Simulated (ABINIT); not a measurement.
**Quasiparticle gap of Ca2Sn (Fm-3m) in ABINIT**

Aim: the G0W0 gap of Ca2Sn (Fm-3m) on PBEsol, step by step.

Calculated with ABINIT 10.8.3; PBEsol and many-body steps on it, plane waves.

**1. Set-up**

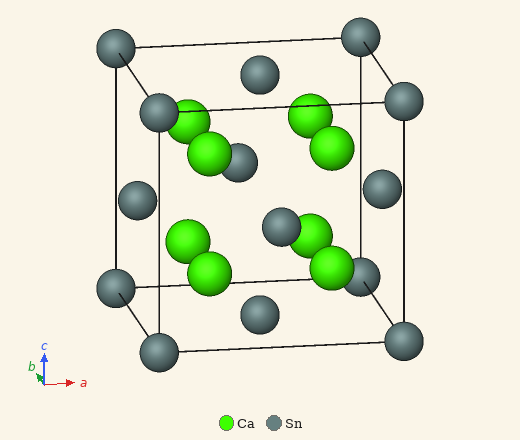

The starting structure, seen slightly off an axis (calcium green, tin teal). This picture shows the conventional cell, with its axes. Some periodic images of atoms are drawn too.

Structure file:

```cif
data_structure
_symmetry_space_group_name_H-M 'Fm-3m'
_symmetry_Int_Tables_number 225
_cell_length_a 7.5611
_cell_length_b 7.5611
_cell_length_c 7.5611
_cell_angle_alpha 90.000
_cell_angle_beta 90.000
_cell_angle_gamma 90.000
_cell_volume 432.26
loop_
_atom_site_label
_atom_site_type_symbol
_atom_site_symmetry_multiplicity
_atom_site_Wyckoff_symbol
_atom_site_fract_x
_atom_site_fract_y
_atom_site_fract_z
_atom_site_occupancy
Ca1 Ca 8 c 0.25000 0.25000 0.75000 1
Sn1 Sn 4 a 0.00000 0.00000 0.00000 1
```

The cell and positions are those that the Materials Project relaxed with its own functionals (PBE, PBE+U or r2SCAN), kept fixed.

**2. Ground state**

This step: ABINIT 10.8.3; DFT, PBEsol, plane waves, norm-conserving pseudopotentials.

The ground-state density comes first.

run.abi reads:

```
acell 3*1.0 Angstrom
rprim 
  0.000000000000 3.780530860000 3.780530860000
  3.780530860000 0.000000000000 3.780530860000
  3.780530860000 3.780530860000 0.000000000000
ntypat 2
znucl 20 50
natom 3
typat 1 1 2
xred 
  0.750000000000 0.750000000000 0.750000000000
  0.250000000000 0.250000000000 0.250000000000
  0.000000000000 0.000000000000 0.000000000000
pp_dirpath "pseudos"
pseudos "Ca.upf, Sn.upf"
ecut 32
ngkpt 6 6 6
nshiftk 1
shiftk 0 0 0
kptopt 1
chksymbreak 0
nband 22
occopt 1
tolvrs 1e-10
nstep 60
prtwf 0
optforces 0
optstress 0
indata_prefix "in"
outdata_prefix "out"
tmpdata_prefix "tmp"
```

Launch:

```sh
OMP_NUM_THREADS=1 mpirun -n 4 abinit run.abi > log
```

Numbers of over 12 decimals in the logs are rounded to 6 here.

Output:

```text
.Version 10.8.3 of ABINIT. v10.8.2 released Aug 2026.

 Symmetries : space group Fm -3 m (#225); Bravais cF (face-center cubic)
================================================================================
 Values of the parameters that define the memory need of the present run
     intxc =       0    ionmov =       0      iscf =       7    lmnmax =       6
     lnmax =       6     mgfft =      54  mpssoang =       3    mqgrid =    3001
     natom =       3  nloc_mem =       1    nspden =       1   nspinor =       1
    nsppol =       1      nsym =      48    n1xccc =    2501    ntypat =       2
    occopt =       1   xclevel =       2
-    mband =          22        mffmem =           1         mkmem =           4
       mpw =        6315          nfft =      157464          nkpt =          16
================================================================================
  Rough estimation (10% accuracy) of disk space for files :
================================================================================

--------------------------------------------------------------------------------
------------- Echo of variables that govern the present computation ------------
--------------------------------------------------------------------------------
 -outvars: echo values of preprocessed input variables --------
            acell      1.8897261259E+00  1.8897261259E+00  1.8897261259E+00 Bohr

      chksymbreak           0
             ecut      3.20000000E+01 Hartree
-          fftalg         312

              ixc     -116133
              kpt      0.00000000E+00  0.00000000E+00  0.00000000E+00
                       1.66666667E-01  0.00000000E+00  0.00000000E+00
                       3.33333333E-01  0.00000000E+00  0.00000000E+00
                       5.00000000E-01  0.00000000E+00  0.00000000E+00
                       1.66666667E-01  1.66666667E-01  0.00000000E+00
                       3.33333333E-01  1.66666667E-01  0.00000000E+00
                       5.00000000E-01  1.66666667E-01  0.00000000E+00
                      -3.33333333E-01  1.66666667E-01  0.00000000E+00
                      -1.66666667E-01  1.66666667E-01  0.00000000E+00
   [... 5 further rows ...]
                      -3.33333333E-01  3.33333333E-01  1.66666667E-01
                      -3.33333333E-01  5.00000000E-01  1.66666667E-01
         kptrlatt        6    0    0      0    6    0      0    0    6
          kptrlen      6.06202751E+01
P           mkmem           4
            natom           3
            nband          22
            ngfft          54      54      54
             nkpt          16
            nstep          60
             nsym          48
           ntypat           2
              occ      2.000000  2.000000  2.000000  2.000000  2.000000  2.000000
                       2.000000  2.000000  2.000000  2.000000  2.000000  2.000000
                       2.000000  2.000000  2.000000  2.000000  2.000000  0.000000
                       0.000000  0.000000  0.000000  0.000000
        optforces           0
        optstress           0
            prtwf           0
            rprim      0.0000000000E+00  3.7805308600E+00  3.7805308600E+00
[...]
spgroup         225

           tolvrs      1.00000000E-10

             xred      7.5000000000E-01  7.5000000000E-01  7.5000000000E-01
[...]
znucl       20.00000   50.00000

================================================================================

 chkinp: Checking input parameters for consistency.

================================================================================
== DATASET  1 ==================================================================
-   mpi_nproc: 4, omp_nthreads: 1 (-1 if OMP is not activated)

--- !DatasetInfo
iteration_state: {dtset: 1, }
dimensions: {natom: 3, nkpt: 16, mband: 22, nsppol: 1, nspinor: 1, nspden: 1, mpw: 6315, }
cutoff_energies: {ecut:  32.0, pawecutdg:  -1.0, }
electrons: {nelect:   3.40000000E+01, charge:   0.00000000E+00, occopt:   1.00000000E+00, tsmear:   1.00000000E-02, }

 Real(R)+Recip(G) space primitive vectors, cartesian coordinates (Bohr,Bohr^-1):
 R(1)=  0.0000000  7.1441679  7.1441679  G(1)= -0.0699872  0.0699872  0.0699872
 R(2)=  7.1441679  0.0000000  7.1441679  G(2)=  0.0699872 -0.0699872  0.0699872
 R(3)=  7.1441679  7.1441679  0.0000000  G(3)=  0.0699872  0.0699872 -0.0699872
 Unit cell volume ucvol=  7.2926431E+02 bohr^3
 Angles (23,13,12)=  6.00000000E+01  6.00000000E+01  6.00000000E+01 degrees

 getcut: wavevector=  0.0000  0.0000  0.0000  ngfft=  54  54  54
         ecut(hartree)=     32.000   => boxcut(ratio)=   2.09960

--- Pseudopotential description ------------------------------------------------
- Ca Generated using ONCVPSP code by D. R. Hamann
- 20.00000  10.00000  180301                  znucl, zion, pspdat
12 -116133 2 -1 1746                          pspcod,pspxc,lmax,lloc,mmax
     nproj     2     2     2
  pspatm : epsatm=   12.46101000
         --- l  ekb(1:nproj) -->
[...]
pspatm: atomic psp has been read  and splines computed

- Sn Generated using ONCVPSP code by D. R. Hamann
- 50.00000  14.00000  180301                  znucl, zion, pspdat
12 -116133 2 -1 1628                          pspcod,pspxc,lmax,lloc,mmax
     nproj     2     2     2
  pspatm : epsatm=   32.44585810
         --- l  ekb(1:nproj) -->
[...]
pspatm: atomic psp has been read  and splines computed

   1.95050786E+03                                ecore*ucvol(ha*bohr**3)
--------------------------------------------------------------------------------

_setup2: Arith. and geom. avg. npw (full set) are    6303.394    6303.384

================================================================================

--- !BeginCycle
iteration_state: {dtset: 1, }
solver: {iscf: 7, nstep: 60, nline: 4, wfoptalg: 0, }
tolerances: {tolvrs: 1.00E-10, }

     iter   Etot(hartree)      deltaE(h)  residm     vres2
 ETOT  1  -155.39743252547    -1.554E+02 4.407E-01 4.341E+01
 ETOT  2  -155.97780519262    -5.804E-01 1.827E-02 6.928E+01
 ETOT  3  -155.98367962830    -5.874E-03 3.956E-03 1.709E+01
 ETOT  4  -155.98508641943    -1.407E-03 2.056E-03 1.522E+00
 ETOT  5  -155.98522720413    -1.408E-04 1.021E-03 1.878E-01
 ETOT  6  -155.98524287723    -1.567E-05 8.114E-04 1.863E-02
 ETOT  7  -155.98524529331    -2.416E-06 4.607E-04 3.998E-04
 ETOT  8  -155.98524543263    -1.393E-07 3.772E-04 3.355E-05
 ETOT  9  -155.98524545091    -1.828E-08 2.796E-04 7.694E-07
 ETOT 10  -155.98524545314    -2.231E-09 1.757E-04 6.837E-08
 ETOT 11  -155.98524545348    -3.334E-10 1.628E-04 4.604E-08
 ETOT 12  -155.98524545353    -5.082E-11 1.293E-04 2.535E-08
 ETOT 13  -155.98524545355    -2.069E-11 1.123E-04 2.148E-10
 ETOT 14  -155.98524545354     5.798E-12 9.694E-05 3.759E-10
 ETOT 15  -155.98524545353     7.105E-12 8.779E-05 4.048E-11

 At SCF step   15       vres2   =  4.05E-11 < tolvrs=  1.00E-10 =>converged.

--- !ResultsGS
iteration_state: {dtset: 1, }
comment   : Summary of ground state results
lattice_vectors:
- [  0.0000000,   7.1441679,   7.1441679, ]
- [  7.1441679,   0.0000000,   7.1441679, ]
- [  7.1441679,   7.1441679,   0.0000000, ]
lattice_lengths: [  10.10338,   10.10338,   10.10338, ]
lattice_angles: [ 60.000,  60.000,  60.000, ] # degrees, (23, 13, 12)
lattice_volume:   7.2926431E+02
convergence: {deltae:  7.105E-12, res2:  4.048E-11, residm:  8.779E-05, diffor:  0.000E+00, }
etotal    :  -1.55985245E+02
entropy   :   0.00000000E+00
fermie    :   1.26466150E-01
cartesian_stress_tensor: null
pressure_GPa: null
xred      :
- [  7.5000E-01,   7.5000E-01,   7.5000E-01, Ca]
- [  2.5000E-01,   2.5000E-01,   2.5000E-01, Ca]
- [  0.0000E+00,   0.0000E+00,   0.0000E+00, Sn]
cartesian_forces: null
force_length_stats: {min: null, max: null, mean: null, }

 Integrated electronic density in atomic spheres:
 ------------------------------------------------
 Atom  Sphere_radius  Integrated_density
[...]
2        2.00000          7.57381583
    3        2.00000         10.54883298
================================================================================

 ----iterations are completed or convergence reached----

 Mean square residual over all n,k,spin=   15.288E-07; max=  87.786E-06
 reduced coordinates (array xred) for    3 atoms
       0.750000000000      0.750000000000      0.750000000000
       0.250000000000      0.250000000000      0.250000000000
       0.000000000000      0.000000000000      0.000000000000
 rms dE/dt=  0.0000E+00; max dE/dt=  0.0000E+00; dE/dt below (all hartree)
    1       0.000000000000      0.000000000000      0.000000000000
    2       0.000000000000      0.000000000000      0.000000000000
    3       0.000000000000      0.000000000000      0.000000000000

 cartesian coordinates (angstrom) at end:
    1      5.670796     5.670796     5.670796
    2      1.890265     1.890265     1.890265
    3      0.000000     0.000000     0.000000
 length scales=  1.889726125908  1.889726125908  1.889726125908 bohr
              =  1.000000000000  1.000000000000  1.000000000000 angstroms
 prteigrs : about to open file out_EIG
 Fermi (or HOMO) energy (hartree) =   0.12647   Average Vxc (hartree)=  -0.31244
 Eigenvalues (hartree) for nkpt=  16  k points:
 kpt#   1, nband= 22, wtk=  0.00463, kpt=  0.0000  0.0000  0.0000 (reduced coord)
  -1.37215   -1.37133   -0.67827   -0.67827   -0.67827   -0.67488   -0.67488   -0.67488
  -0.59313   -0.59313   -0.59313   -0.59268   -0.59268   -0.11435    0.11888    0.11888
   0.11888    0.18613    0.19585    0.19585    0.28973    0.28974
 prteigrs : prtvol=0 or 1, do not print more k-points.

--- !EnergyTerms
iteration_state     : {dtset: 1, }
comment             : Components of total free energy in Hartree
kinetic             :  7.31805042443801E+01
hartree             :  4.26826136243712E+01
xc                  : -3.63086904926910E+01
Ewald energy        : -8.68763207904169E+01
psp_core            :  2.67462403830987E+00
local_psp           : -1.35704971063378E+02
non_local_psp       : -1.56330050141098E+01
total_energy        : -1.55985245453535E+02
total_energy_eV     : -4.24457476271028E+03
band_energy         : -1.91221219501331E+01

== END DATASET(S) ==============================================================
================================================================================

 -outvars: echo values of variables after computation  --------
           etotal     -1.5598524545E+02
            nband          22
             nkpt          16
          spgroup         225
 [... the other variables as echoed above ...]

 Calculation completed.
```

The job ended after 31 s (4 MPI ranks of Arm Neoverse V2, shared host; peak memory 0.43 GiB; 2.1 min of CPU time).

Numbers from this step:

```yaml
total_energy: -4244.5748 eV
gap: 0.6313 eV
k_of_the_valence_top: 0.5, 0, 0
k_of_the_conduction_bottom: 0.5, 0.5, 0
least_direct_gap: 0.6953 eV
```

The gap is indirect, with the least direct gap 0.06 eV higher.

**3. Empty states on the mesh, 2×2×2 mesh, 67 bands**

The sums over transitions need many empty states on a uniform mesh; this step solves for them.

run.abi: that of step 2 with these lines changed.

```diff
@@ -16,3 +16,3 @@
 ecut 32
-ngkpt 6 6 6
+ngkpt 2 2 2
 nshiftk 1
@@ -21,9 +21,10 @@
 chksymbreak 0
-nband 22
-occopt 1
-tolvrs 1e-10
+iscf -2
+irdden 1
+istwfk *1
+nband 67
+nbdbuf 6
+tolwfr 1e-09
 nstep 60
-prtwf 0
-optforces 0
-optstress 0
+prtvol 0
 indata_prefix "in"
```

Output:

```text
.Version 10.8.3 of ABINIT. v10.8.2 released Aug 2026.

 Symmetries : space group Fm -3 m (#225); Bravais cF (face-center cubic)
[... echo of the input left out ...]
== DATASET  1 ==================================================================
-   mpi_nproc: 4, omp_nthreads: 1 (-1 if OMP is not activated)
-    --> not optimal distribution: autoparal keyword recommended in input file <--

--- !DatasetInfo
iteration_state: {dtset: 1, }
dimensions: {natom: 3, nkpt: 3, mband: 67, nsppol: 1, nspinor: 1, nspden: 1, mpw: 6346, }
cutoff_energies: {ecut:  32.0, pawecutdg:  -1.0, }
electrons: {nelect:   3.40000000E+01, charge:   0.00000000E+00, occopt:   1.00000000E+00, tsmear:   1.00000000E-02, }

 Real(R)+Recip(G) space primitive vectors, cartesian coordinates (Bohr,Bohr^-1):
 R(1)=  0.0000000  7.1441679  7.1441679  G(1)= -0.0699872  0.0699872  0.0699872
 R(2)=  7.1441679  0.0000000  7.1441679  G(2)=  0.0699872 -0.0699872  0.0699872
 R(3)=  7.1441679  7.1441679  0.0000000  G(3)=  0.0699872  0.0699872 -0.0699872
 Unit cell volume ucvol=  7.2926431E+02 bohr^3
 Angles (23,13,12)=  6.00000000E+01  6.00000000E+01  6.00000000E+01 degrees

 getcut: wavevector=  0.0000  0.0000  0.0000  ngfft=  54  54  54
         ecut(hartree)=     32.000   => boxcut(ratio)=   2.09960

--- Pseudopotential description ------------------------------------------------
- Ca Generated using ONCVPSP code by D. R. Hamann
- 20.00000  10.00000  180301                  znucl, zion, pspdat
12 -116133 2 -1 1746                          pspcod,pspxc,lmax,lloc,mmax
     nproj     2     2     2
  pspatm : epsatm=   12.46101000
         --- l  ekb(1:nproj) -->
             0   10.054847    0.973777
             1    2.998958    0.458102
             2   -3.447298   -1.091650
 pspatm: atomic psp has been read  and splines computed

- Sn Generated using ONCVPSP code by D. R. Hamann
- 50.00000  14.00000  180301                  znucl, zion, pspdat
12 -116133 2 -1 1628                          pspcod,pspxc,lmax,lloc,mmax
     nproj     2     2     2
  pspatm : epsatm=   32.44585810
         --- l  ekb(1:nproj) -->
[...]
pspatm: atomic psp has been read  and splines computed

--------------------------------------------------------------------------------

================================================================================
 prteigrs : about to open file out_EIG
 Non-SCF case, kpt    1 (  0.00000  0.00000  0.00000), residuals and eigenvalues=
  6.44E-10  3.37E-10  2.58E-10  3.28E-10  8.00E-10  1.70E-10  4.71E-10  7.91E-10
  2.72E-10  4.54E-10  7.63E-10  2.62E-10  3.56E-10  7.93E-10  3.18E-10  4.15E-10
  6.85E-10  1.82E-10  2.85E-10  5.30E-10  1.76E-10  2.96E-10  5.09E-10  1.95E-10
[...]
-1.3721E+00 -1.3713E+00 -6.7827E-01 -6.7827E-01 -6.7827E-01 -6.7488E-01
 -6.7488E-01 -6.7488E-01 -5.9313E-01 -5.9313E-01 -5.9313E-01 -5.9268E-01
 -5.9268E-01 -1.1435E-01  1.1888E-01  1.1888E-01  1.1888E-01  1.8613E-01
[...]
9.6021E-01  9.6763E-01  9.7077E-01  9.7077E-01  9.7077E-01  9.8061E-01
  9.8061E-01  9.8061E-01  1.0165E+00  1.0238E+00  1.0238E+00  1.0431E+00
  1.0903E+00
 prteigrs : prtvol=0 or 1, do not print more k-points.

--- !ResultsGS
iteration_state: {dtset: 1, }
comment   : Summary of ground state results
lattice_vectors:
- [  0.0000000,   7.1441679,   7.1441679, ]
- [  7.1441679,   0.0000000,   7.1441679, ]
- [  7.1441679,   7.1441679,   0.0000000, ]
lattice_lengths: [  10.10338,   10.10338,   10.10338, ]
lattice_angles: [ 60.000,  60.000,  60.000, ] # degrees, (23, 13, 12)
lattice_volume:   7.2926431E+02
convergence: {deltae:  0.000E+00, res2:  0.000E+00, residm:  9.973E-10, diffor:  0.000E+00, }
etotal    :  -1.55985245E+02
entropy   :   0.00000000E+00
fermie    :   1.26466150E-01
cartesian_stress_tensor: null
pressure_GPa: null
xred      :
- [  7.5000E-01,   7.5000E-01,   7.5000E-01, Ca]
- [  2.5000E-01,   2.5000E-01,   2.5000E-01, Ca]
- [  0.0000E+00,   0.0000E+00,   0.0000E+00, Sn]
cartesian_forces: null
force_length_stats: {min: null, max: null, mean: null, }

 Integrated electronic density in atomic spheres:
 ------------------------------------------------
 Atom  Sphere_radius  Integrated_density
[...]
================================================================================

 ----iterations are completed or convergence reached----

 Mean square residual over all n,k,spin=   47.220E-11; max=  99.731E-11
 reduced coordinates (array xred) for    3 atoms
[...]
0.000000000000      0.000000000000      0.000000000000

 cartesian coordinates (angstrom) at end:
    1      5.670796     5.670796     5.670796
    2      1.890265     1.890265     1.890265
    3      0.000000     0.000000     0.000000
 length scales=  1.889726125908  1.889726125908  1.889726125908 bohr
              =  1.000000000000  1.000000000000  1.000000000000 angstroms
 prteigrs : about to open file out_EIG
 Eigenvalues (hartree) for nkpt=   3  k points:
 kpt#   1, nband= 67, wtk=  0.12500, kpt=  0.0000  0.0000  0.0000 (reduced coord)
[...]
0.81661    0.95148    0.95148    0.95148    0.96021    0.96021    0.96021    0.96763
   0.97077    0.97077    0.97077    0.98061    0.98061    0.98061    1.01650    1.02381
   1.02381    1.04307    1.09031
 prteigrs : prtvol=0 or 1, do not print more k-points.

== END DATASET(S) ==============================================================
================================================================================

 -outvars: echo values of variables after computation  --------
            nband          67
             nkpt           3
          spgroup         225
 [... the other variables as echoed above ...]

 Calculation completed.
```

Run time: 11 s. Hardware: 4 MPI ranks; peak memory 0.33 GiB; 45 s of CPU time.

This step gave:

- gap: 0.6313 eV
- k of the valence top: 0.5, 0, 0
- k of the conduction bottom: 0.5, 0.5, 0
- least direct gap: 0.6953 eV
- k points computed: 3
- lowest point of the top converged band, above the valence top: 23.24 eV

On this mesh the gap is 0.631 eV.

(Part 1 of 2 ends here.)

[Paths, hosts, dates, memory and timing lines, banners, echoed tables and standing remarks are left out of the program output.]

[Logs are printed without paths, hosts, clocks, repeated set-up lines and the standing remarks that a program may print on its own settings, such as how far it seeks lower states.]

[Runs of the session that timed out or met a known fault of the program may be left out.]

[Hosts, paths, dates, database ids (printed as entryN), source tags and the programs' standing remarks are cut or masked in the printed files.]

[G0W0 gaps are taken among the corrected bands and points alone; a level outside them can change the order at an edge.]

[Where the unnamed code stands beside ABINIT at settings called matched, ABINIT's density can come from a denser mesh and the files from another edition; pairs whose starting gaps differed by over 0.03 eV were left out, so agreement reads better than it is.]
